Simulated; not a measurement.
# C₄H₁₂Ge: single points with varied inputs

Aim: run C₄H₁₂Ge under a spread of inputs, and see what each costs and gives.

The runs use an electronic-structure code, Gaussian basis; the settings change from run to run.

### 1 The molecule

An earlier PBE0-D4 in a triple-zeta def2 set relaxation fixed the geometry.

17 atoms, charge 0, spin multiplicity 1.

Atoms are counted from 1 here; the program's logs count them from 0.

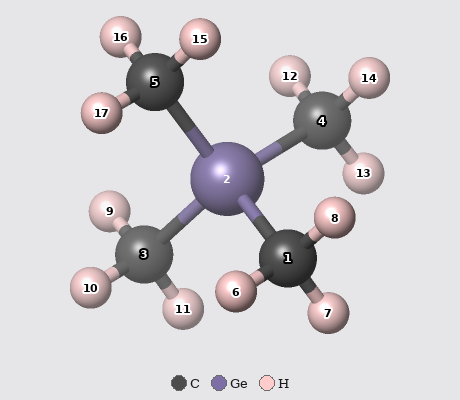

The geometry (carbon dark grey, germanium purple, hydrogen pink); atoms are numbered from 1 in the order of the file.

### 2 wB97X/aug-cc-pVTZ

Options: density fitting with cc-pVTZ-jkfit, a grid of angular degree 11.

Contents of in.yaml:

```yaml
crystal:
  periodic: [false, false, false]
  atoms:
    - {symbol: C, position_ang: [-0.368674, 0.718124, -1.782430]}
    - {symbol: Ge, position_ang: [-0.001113, -0.000034, 0.002356]}
    - {symbol: C, position_ang: [1.898794, 0.228999, 0.419736]}
    - {symbol: C, position_ang: [-0.454039, -1.905108, 0.045564]}
    - {symbol: C, position_ang: [-1.080566, 0.957863, 1.326563]}
    - {symbol: H, position_ang: [-0.124740, 1.781440, -1.827636]}
    - {symbol: H, position_ang: [0.225680, 0.198549, -2.536732]}
    - {symbol: H, position_ang: [-1.423847, 0.598236, -2.036256]}
    - {symbol: H, position_ang: [2.125240, -0.164382, 1.412793]}
    - {symbol: H, position_ang: [2.173054, 1.285680, 0.399775]}
    - {symbol: H, position_ang: [2.519357, -0.299168, -0.306990]}
    - {symbol: H, position_ang: [-0.253470, -2.326577, 1.032642]}
    - {symbol: H, position_ang: [0.135400, -2.458069, -0.688589]}
    - {symbol: H, position_ang: [-1.511395, -2.054989, -0.181874]}
    - {symbol: H, position_ang: [-2.144965, 0.842594, 1.112181]}
    - {symbol: H, position_ang: [-0.890216, 0.572658, 2.330341]}
    - {symbol: H, position_ang: [-0.843597, 2.023682, 1.318655]}
basis:
  gaussian: {orbitals: aug-cc-pVTZ, fitting: {mean_field: cc-pVTZ-jkfit}, final_grid: {core_spheres: 5, valence_spheres: 4, degree: 11}}
hamiltonian: {xc: {name: wB97X}}
output: {forces: true}
```

Command:

```bash
$ dft run in.yaml --threads 2 --pin off --events-out ev --progress --plain --max-ram 32768MiB --backend cuda --devices 0, --max-vram 18GiB
```

The log of the run, cut to the lines that bear on the results:

```text
Functional definition: wB97X
  name "wB97X"
  cite "Chai & Head-Gordon, J. Chem. Phys. 128, 084106 (2008) doi:10.1063/1.2834918"
  cite "Becke, J. Chem. Phys. 107, 8554 (1997) doi:10.1063/1.475007"
[...]
  # The coefficients of nought are those of the uniform gas.
[...]
      + exact_x_lr(omega)
[...]
      + integral(e_c_pw_opposite_spin*poly(b97_u_opposite, 1, cos1, cos2, cos3, cos4))
883 factors; integrals over basis functions are off by at most 7.0e-1 eV
883 factors; integrals over basis functions are off by at most 1.3e-3 eV
[...]
mean field -60866.22847374 eV, -2236.7926397983 hartree, gradient 2.5e-5 eV, S^2 0.000000; 0 other end points of the search recorded, 0 dependent functions left out
[...]
reference -60866.22840203 eV, -2236.7926371634 hartree; 34, 34 occupied and 485, 485 virtual orbitals, 883 factors
Total energy: -60866.22840203 eV, -2236.7926371634 hartree
Atom 0 at    -0.368674     0.718124    -1.782430 Å, force    -0.036133     0.067447    -0.168338 eV/Å
Atom 1 at    -0.001113    -0.000034     0.002356 Å, force    -0.000012    -0.000015    -0.000003 eV/Å
Atom 2 at     1.898794     0.228999     0.419736 Å, force     0.179517     0.022665     0.038351 eV/Å
Atom 3 at    -0.454039    -1.905108     0.045564 Å, force    -0.041832    -0.180024     0.004501 eV/Å
Atom 4 at    -1.080566     0.957863     1.326563 Å, force    -0.101761     0.090029     0.125496 eV/Å
Atom 5 at    -0.124740     1.781440    -1.827636 Å, force    -0.014362    -0.097806     0.018041 eV/Å
Atom 6 at     0.225680     0.198549    -2.536732 Å, force    -0.050730     0.035459     0.079166 eV/Å
Atom 7 at    -1.423847     0.598236    -2.036256 Å, force     0.092175     0.007413     0.038774 eV/Å
Atom 8 at     2.125240    -0.164382     1.412793 Å, force    -0.035012     0.029906    -0.089382 eV/Å
Atom 9 at     2.173054     1.285680     0.399775 Å, force    -0.040338    -0.091807    -0.000051 eV/Å
Atom 10 at     2.519357    -0.299168    -0.306990 Å, force    -0.069261     0.045171     0.056869 eV/Å
Atom 11 at    -0.253470    -2.326577     1.032642 Å, force    -0.017782     0.053544    -0.082989 eV/Å
Atom 12 at     0.135400    -2.458069    -0.688589 Å, force    -0.042432     0.062765     0.065829 eV/Å
Atom 13 at    -1.511395    -2.054989    -0.181874 Å, force     0.095521     0.028534     0.014154 eV/Å
Atom 14 at    -2.144965     0.842594     1.112181 Å, force     0.100190     0.002040     0.006727 eV/Å
Atom 15 at    -0.890216     0.572658     2.330341 Å, force    -0.007316     0.023998    -0.097034 eV/Å
Atom 16 at    -0.843597     2.023682     1.318655 Å, force    -0.010432    -0.099320    -0.010111 eV/Å
Dipole moment:     0.000005    -0.000002    -0.000001 e Å
```

Wall time 18 s (1 × H100 (card shared with other runs) with 2 threads of AMD EPYC 7R13, shared host); peak host memory 1.1 GiB.

Largest force 0.185 eV/Å, dipole 0.00 D.

### 3 SVWN5/def2-TZVPD

in.yaml, as its differences from that of step 2:

```diff
@@ -21,4 +21,4 @@
 basis:
-  gaussian: {orbitals: aug-cc-pVTZ, fitting: {mean_field: cc-pVTZ-jkfit}, final_grid: {core_spheres: 5, valence_spheres: 4, degree: 11}}
-hamiltonian: {xc: {name: wB97X}}
+  gaussian: {orbitals: def2-TZVPD}
+hamiltonian: {xc: {name: SVWN5}}
 output: {forces: true}
```

Same command.

The log of the run, cut to the lines that bear on the results:

```text
Functional definition: SVWN5
  name "SVWN5"
  cite "Dirac, Proc. Camb. Phil. Soc. 26, 376 (1930) doi:10.1017/S0305004100016108"
  cite "Slater, Phys. Rev. 81, 385 (1951) doi:10.1103/PhysRev.81.385"
  cite "Vosko, Wilk & Nusair, Can. J. Phys. 58, 1200 (1980) doi:10.1139/p80-159"
[...]
1681 factors; their error is unknown
[...]
mean field -60737.13090826 eV, -2232.0483917727 hartree, gradient 8.6e-6 eV, S^2 0.000000; 0 other end points of the search recorded, 0 dependent functions left out
[...]
reference -60737.13096300 eV, -2232.0483937841 hartree; 34, 34 occupied and 276, 276 virtual orbitals, 1681 factors
Total energy: -60737.13096300 eV, -2232.0483937841 hartree
Atom 0 at    -0.368674     0.718124    -1.782430 Å, force     0.097228    -0.190197     0.472653 eV/Å
Atom 1 at    -0.001113    -0.000034     0.002356 Å, force    -0.000011    -0.000012    -0.000002 eV/Å
[...]
Atom 7 at    -1.423847     0.598236    -2.036256 Å, force    -0.281878    -0.044252    -0.040227 eV/Å
Atom 8 at     2.125240    -0.164382     1.412793 Å, force     0.030995    -0.111064     0.264163 eV/Å
Atom 9 at     2.173054     1.285680     0.399775 Å, force     0.043979     0.284499    -0.012184 eV/Å
Atom 10 at     2.519357    -0.299168    -0.306990 Å, force     0.138465    -0.147717    -0.205082 eV/Å
Atom 11 at    -0.253470    -2.326577     1.032642 Å, force     0.061909    -0.084036     0.268654 eV/Å
Atom 12 at     0.135400    -2.458069    -0.688589 Å, force     0.168294    -0.119981    -0.200935 eV/Å
Atom 13 at    -1.511395    -2.054989    -0.181874 Å, force    -0.281017    -0.010039    -0.062857 eV/Å
Atom 14 at    -2.144965     0.842594     1.112181 Å, force    -0.272840    -0.046959    -0.079951 eV/Å
Atom 15 at    -0.890216     0.572658     2.330341 Å, force     0.069416    -0.120686     0.252373 eV/Å
Atom 16 at    -0.843597     2.023682     1.318655 Å, force     0.082194     0.275265    -0.023611 eV/Å
Dipole moment:     0.000004    -0.000001    -0.000001 e Å
```

It took 12 s on 1 × H100 (card shared with other runs) with 2 threads of AMD EPYC 7R13, shared host; peak host memory 0.82 GiB.

Largest force 0.519 eV/Å, dipole 0.00 D.

### 4 B97M-V/pcseg-2

Set apart from the defaults: unrestricted orbitals, atoms shaken by 0.08 Å, the search for lower states set to full.

Contents of in.yaml:

```yaml
crystal:
  periodic: [false, false, false]
  atoms:
    - {symbol: C, position_ang: [-0.343043, 0.521627, -1.885422]}
    - {symbol: Ge, position_ang: [-0.003473, -0.071457, -0.094567]}
    - {symbol: C, position_ang: [1.912661, 0.305214, 0.505292]}
    - {symbol: C, position_ang: [-0.376120, -1.733670, 0.003818]}
    - {symbol: C, position_ang: [-1.290820, 0.992703, 1.352274]}
    - {symbol: H, position_ang: [-0.159778, 1.750934, -1.802930]}
    - {symbol: H, position_ang: [0.184402, 0.232974, -2.417821]}
    - {symbol: H, position_ang: [-1.593916, 0.599218, -2.055876]}
    - {symbol: H, position_ang: [2.218623, -0.167119, 1.359504]}
    - {symbol: H, position_ang: [2.286098, 1.343077, 0.527455]}
    - {symbol: H, position_ang: [2.551500, -0.289487, -0.276270]}
    - {symbol: H, position_ang: [-0.142998, -2.359119, 0.794621]}
    - {symbol: H, position_ang: [0.244271, -2.409694, -0.777171]}
    - {symbol: H, position_ang: [-1.377033, -2.208438, -0.159279]}
    - {symbol: H, position_ang: [-1.980799, 0.849421, 1.150028]}
    - {symbol: H, position_ang: [-0.828199, 0.655679, 2.353428]}
    - {symbol: H, position_ang: [-0.933905, 1.986487, 1.287586]}
basis:
  gaussian: {orbitals: pcseg-2}
magnetization: {spin_polarized: true, initial_magnetization: 0}
hamiltonian: {xc: {name: B97M-V}}
scf: {lower_state_search: full}
output: {forces: true}
```

Launched as before.

The log of the run, cut to the lines that bear on the results:

```text
Functional definition: B97M-V
  name "B97M-V"
  cite "Mardirossian & Head-Gordon, J. Chem. Phys. 142, 074111 (2015) doi:10.1063/1.4907719"
  cite "Becke, J. Chem. Phys. 107, 8554 (1997) doi:10.1063/1.475007"
  cite "Vydrov & Van Voorhis, J. Chem. Phys. 133, 244103 (2010) doi:10.1063/1.3521275"
  # Of w^i u^j: cxij and so on, Table III.
[...]
  gx(w, u) = cx00 + cx01*u + cx02*u^2 + (cx10 + cx11*u)*w
  gss(w, u) = css00 + css02*u^2 + css10*w + (css32*w^3 + css42*w^4)*u^2
  gos(w, u) = cos00 + cos01*u + cos03*u^3 + cos10*w + cos32*w^3*u^2
[...]
      + integral(e_c_pw_mod_opposite_spin*gos(b97_w_opposite, b97_u_opposite)) + vv10(b, c)
1636 factors; their error is unknown
[...]
mean field -60844.75283049 eV, -2236.0034244656 hartree, gradient 5.4e-5 eV, S^2 0.000000; 0 other end points of the search recorded, 0 dependent functions left out
[...]
Atom 7 at    -1.593916     0.599218    -2.055876 Å, force     3.841705    -0.943350    -0.066164 eV/Å
Atom 8 at     2.218623    -0.167119     1.359504 Å, force     0.177842    -1.037720     2.461274 eV/Å
Atom 9 at     2.286098     1.343077     0.527455 Å, force    -0.519835    -0.554532    -0.219929 eV/Å
Atom 10 at     2.551500    -0.289487    -0.276270 Å, force    -0.962445     1.342575     1.033380 eV/Å
Atom 11 at    -0.142998    -2.359119     0.794621 Å, force     0.919962    -0.335026     2.418508 eV/Å
Atom 12 at     0.244271    -2.409694    -0.777171 Å, force    -1.126368     1.806189     1.067446 eV/Å
Atom 13 at    -1.377033    -2.208438    -0.159279 Å, force     0.352750     1.391481    -0.349388 eV/Å
Atom 14 at    -1.980799     0.849421     1.150028 Å, force   -35.711558    -7.252816    -9.446405 eV/Å
Atom 15 at    -0.828199     0.655679     2.353428 Å, force    -1.525218     0.122777    -1.630765 eV/Å
Atom 16 at    -0.933905     1.986487     1.287586 Å, force    -0.235731     0.989821    -0.308060 eV/Å
Dipole moment:     0.039781    -0.209646    -0.098994 e Å
```

It took 15 s on 1 × H100 (card shared with other runs) with 2 threads of AMD EPYC 7R13, shared host; peak host memory 1.1 GiB.

Largest force 40.210 eV/Å, dipole 1.13 D, ⟨S²⟩ 0.000.

### 5 SVWN5/aug-cc-pVDZ

Set apart from the defaults: charge -1, multiplicity 2, density fitting with def2-universal-jkfit.

Contents of in.yaml:

```yaml
crystal:
  periodic: [false, false, false]
  atoms:
    - {symbol: C, position_ang: [-0.368674, 0.718124, -1.782430]}
    - {symbol: Ge, position_ang: [-0.001113, -0.000034, 0.002356]}
    - {symbol: C, position_ang: [1.898794, 0.228999, 0.419736]}
    - {symbol: C, position_ang: [-0.454039, -1.905108, 0.045564]}
    - {symbol: C, position_ang: [-1.080566, 0.957863, 1.326563]}
    - {symbol: H, position_ang: [-0.124740, 1.781440, -1.827636]}
    - {symbol: H, position_ang: [0.225680, 0.198549, -2.536732]}
    - {symbol: H, position_ang: [-1.423847, 0.598236, -2.036256]}
    - {symbol: H, position_ang: [2.125240, -0.164382, 1.412793]}
    - {symbol: H, position_ang: [2.173054, 1.285680, 0.399775]}
    - {symbol: H, position_ang: [2.519357, -0.299168, -0.306990]}
    - {symbol: H, position_ang: [-0.253470, -2.326577, 1.032642]}
    - {symbol: H, position_ang: [0.135400, -2.458069, -0.688589]}
    - {symbol: H, position_ang: [-1.511395, -2.054989, -0.181874]}
    - {symbol: H, position_ang: [-2.144965, 0.842594, 1.112181]}
    - {symbol: H, position_ang: [-0.890216, 0.572658, 2.330341]}
    - {symbol: H, position_ang: [-0.843597, 2.023682, 1.318655]}
basis:
  gaussian: {orbitals: aug-cc-pVDZ, fitting: {mean_field: def2-universal-jkfit}}
total_charge: -1
magnetization: {spin_polarized: true, initial_magnetization: 1}
hamiltonian: {xc: {name: SVWN5}}
```

Command:

```bash
$ dft run in.yaml --threads 2 --pin off --events-out ev --progress --plain --max-ram 32768MiB --backend cpu
```

The log of the run:

```text
Functional definition: SVWN5
  name "SVWN5"
  cite "Dirac, Proc. Camb. Phil. Soc. 26, 376 (1930) doi:10.1017/S0305004100016108"
  cite "Slater, Phys. Rev. 81, 385 (1951) doi:10.1103/PhysRev.81.385"
  cite "Vosko, Wilk & Nusair, Can. J. Phys. 58, 1200 (1980) doi:10.1139/p80-159"
  exchange = slater_x
  correlation = vwn5_c
782 factors; integrals over basis functions are off by at most 2.4e-1 eV
mean field evaluation 1: about -60707.2122 eV, gradient 7.4e1 eV
mean field evaluation 2: about -60644.1530 eV, gradient 1.2e2 eV
mean field evaluation 4: about -60733.7214 eV, gradient 1.1e1 eV
mean field evaluation 8: about -60734.3242 eV, gradient 4.1e-2 eV
mean field evaluation 16: about -60734.3243 eV, gradient 4.7e-5 eV
mean field evaluation 32: about -60733.9020 eV, gradient 2.0e0 eV
mean field evaluation 64: about -60734.3060 eV, gradient 5.4e-1 eV
mean field -60734.32426420 eV, -2231.9452495058 hartree, gradient 1.2e-5 eV, S^2 0.750114; 10 other end points of the search recorded, 0 dependent functions left out
reference -60734.32429629 eV, -2231.9452506852 hartree; 35, 34 occupied and 201, 202 virtual orbitals, 782 factors
Total energy: -60734.32429629 eV, -2231.9452506852 hartree
```

It took 17 s on 2 threads of AMD EPYC 7R13, shared host; peak memory 0.65 GiB.

⟨S²⟩ 0.750.

### 6 BHLYP/6-31G

Options: unrestricted orbitals, atoms shaken by 0.15 Å, finite nuclei, D4 dispersion.

Contents of in.yaml:

```yaml
crystal:
  periodic: [false, false, false]
  atoms:
    - {symbol: C, position_ang: [-0.523876, 0.756269, -1.677436]}
    - {symbol: Ge, position_ang: [-0.224154, 0.015117, 0.231390]}
    - {symbol: C, position_ang: [1.714072, 0.387793, 0.371846]}
    - {symbol: C, position_ang: [-0.489638, -1.823059, 0.269053]}
    - {symbol: C, position_ang: [-0.884290, 0.996190, 1.108613]}
    - {symbol: H, position_ang: [0.081439, 1.987064, -1.697360]}
    - {symbol: H, position_ang: [0.131554, 0.165066, -2.567157]}
    - {symbol: H, position_ang: [-1.119939, 0.528513, -2.244803]}
    - {symbol: H, position_ang: [2.193682, 0.104121, 1.356115]}
    - {symbol: H, position_ang: [2.334906, 1.592107, 0.040397]}
    - {symbol: H, position_ang: [2.606958, -0.248977, -0.221432]}
    - {symbol: H, position_ang: [-0.240276, -2.278296, 1.118626]}
    - {symbol: H, position_ang: [0.291065, -2.638813, -0.736613]}
    - {symbol: H, position_ang: [-1.432114, -2.071987, -0.148905]}
    - {symbol: H, position_ang: [-2.164469, 0.734932, 1.387275]}
    - {symbol: H, position_ang: [-0.697947, 0.365730, 2.518810]}
    - {symbol: H, position_ang: [-0.864127, 2.302747, 1.443217]}
basis:
  gaussian: {orbitals: 6-31G, nuclear_model: gaussian}
magnetization: {spin_polarized: true, initial_magnetization: 0}
hamiltonian: {xc: {name: BHLYP}, dispersion: d4}
output: {forces: true}
```

The command is unchanged.

The log of the run, cut to the lines that bear on the results:

```text
Functional definition: BHLYP
  name "BHLYP"
  cite "Becke, J. Chem. Phys. 98, 1372 (1993) doi:10.1063/1.464304"
  cite "Becke, Phys. Rev. A 38, 3098 (1988) doi:10.1103/PhysRevA.38.3098"
  cite "Lee, Yang & Parr, Phys. Rev. B 37, 785 (1988) doi:10.1103/PhysRevB.37.785"
[...]
1147 factors; integrals over basis functions are off by at most 2.5e-4 eV
[...]
mean field -60833.32302683 eV, -2235.5833869286 hartree, gradient 2.5e-5 eV, S^2 0.000000; 0 other end points of the search recorded, 0 dependent functions left out
[...]
reference -60833.32321360 eV, -2235.5833937924 hartree; 34, 34 occupied and 55, 55 virtual orbitals, 1147 factors
Total energy: -60833.83872213 eV, -2235.6023383813 hartree
Atom 0 at    -0.523876     0.756269    -1.677436 Å, force    16.731028     4.497759     8.157310 eV/Å
[...]
Atom 7 at    -1.119939     0.528513    -2.244803 Å, force   -14.504973    -2.358401    -9.764496 eV/Å
Atom 8 at     2.193682     0.104121     1.356115 Å, force    -1.168689     0.969229    -0.272682 eV/Å
Atom 9 at     2.334906     1.592107     0.040397 Å, force    -2.790251    -3.420480     1.311674 eV/Å
Atom 10 at     2.606958    -0.248977    -0.221432 Å, force    -3.219297     1.109814     0.525719 eV/Å
Atom 11 at    -0.240276    -2.278296     1.118626 Å, force     0.611876    -2.003437     3.496803 eV/Å
Atom 12 at     0.291065    -2.638813    -0.736613 Å, force    -2.012389     3.115730     3.132921 eV/Å
Atom 13 at    -1.432114    -2.071987    -0.148905 Å, force    -1.062789    -0.401499     0.302538 eV/Å
Atom 14 at    -2.164469     0.734932     1.387275 Å, force     3.689933     1.155159    -1.545075 eV/Å
Atom 15 at    -0.697947     0.365730     2.518810 Å, force     0.003566     2.054099    -3.508989 eV/Å
Atom 16 at    -0.864127     2.302747     1.443217 Å, force     0.435536    -4.902927    -1.701163 eV/Å
Dipole moment:    -0.367754    -0.148425     0.355152 e Å
```

Run time: 5.5 s. Hardware: 2 threads of AMD EPYC 7R13, shared host; peak memory 0.35 GiB.

Largest force 32.951 eV/Å, dipole 2.56 D, ⟨S²⟩ 0.000.

### 7 HF/cc-pVDZ

This run has charge +1, multiplicity 2, density fitting with def2-universal-jkfit, high accuracy.

Contents of in.yaml:

```yaml
crystal:
  periodic: [false, false, false]
  atoms:
    - {symbol: C, position_ang: [-0.368674, 0.718124, -1.782430]}
    - {symbol: Ge, position_ang: [-0.001113, -0.000034, 0.002356]}
    - {symbol: C, position_ang: [1.898794, 0.228999, 0.419736]}
    - {symbol: C, position_ang: [-0.454039, -1.905108, 0.045564]}
    - {symbol: C, position_ang: [-1.080566, 0.957863, 1.326563]}
    - {symbol: H, position_ang: [-0.124740, 1.781440, -1.827636]}
    - {symbol: H, position_ang: [0.225680, 0.198549, -2.536732]}
    - {symbol: H, position_ang: [-1.423847, 0.598236, -2.036256]}
    - {symbol: H, position_ang: [2.125240, -0.164382, 1.412793]}
    - {symbol: H, position_ang: [2.173054, 1.285680, 0.399775]}
    - {symbol: H, position_ang: [2.519357, -0.299168, -0.306990]}
    - {symbol: H, position_ang: [-0.253470, -2.326577, 1.032642]}
    - {symbol: H, position_ang: [0.135400, -2.458069, -0.688589]}
    - {symbol: H, position_ang: [-1.511395, -2.054989, -0.181874]}
    - {symbol: H, position_ang: [-2.144965, 0.842594, 1.112181]}
    - {symbol: H, position_ang: [-0.890216, 0.572658, 2.330341]}
    - {symbol: H, position_ang: [-0.843597, 2.023682, 1.318655]}
basis:
  gaussian: {orbitals: cc-pVDZ, fitting: {mean_field: def2-universal-jkfit}}
total_charge: 1
magnetization: {spin_polarized: true, initial_magnetization: 1}
hamiltonian: {xc: {name: HF}}
accuracy: high
```

Launched as before.

The log of the run:

```text
Functional definition: HF
  name "HF"
  cite "Fock, Z. Phys. 61, 126 (1930) doi:10.1007/BF01340294"
  parent pbe
  exchange = exact_x
  correlation = 0
782 factors; integrals over basis functions are off by at most 2.4e-1 eV
mean field evaluation 1: about -60770.9040 eV, gradient 2.9e1 eV
mean field evaluation 2: about -60775.1285 eV, gradient 1.1e1 eV
mean field evaluation 4: about -60775.9283 eV, gradient 9.8e-1 eV
mean field evaluation 8: about -60775.9879 eV, gradient 1.9e-1 eV
mean field evaluation 16: about -60775.8142 eV, gradient 8.5e-1 eV
mean field evaluation 32: about -60775.9722 eV, gradient 3.1e-1 eV
mean field evaluation 64: about -60775.9886 eV, gradient 8.9e-3 eV
mean field evaluation 96: about -60775.9767 eV, gradient 2.1e-1 eV
mean field -60775.98866313 eV, -2233.4763879252 hartree, gradient 1.4e-8 eV, S^2 0.762361; 2 other end points of the search recorded, 0 dependent functions left out
reference -60775.98866313 eV, -2233.4763879252 hartree; 34, 33 occupied and 109, 110 virtual orbitals, 782 factors
Total energy: -60775.98866313 eV, -2233.4763879252 hartree
```

Run time: 17 s. Hardware: 2 threads of AMD EPYC 7R13, shared host; peak memory 0.37 GiB.

⟨S²⟩ 0.762.

(Continued in part 2 of 2.)
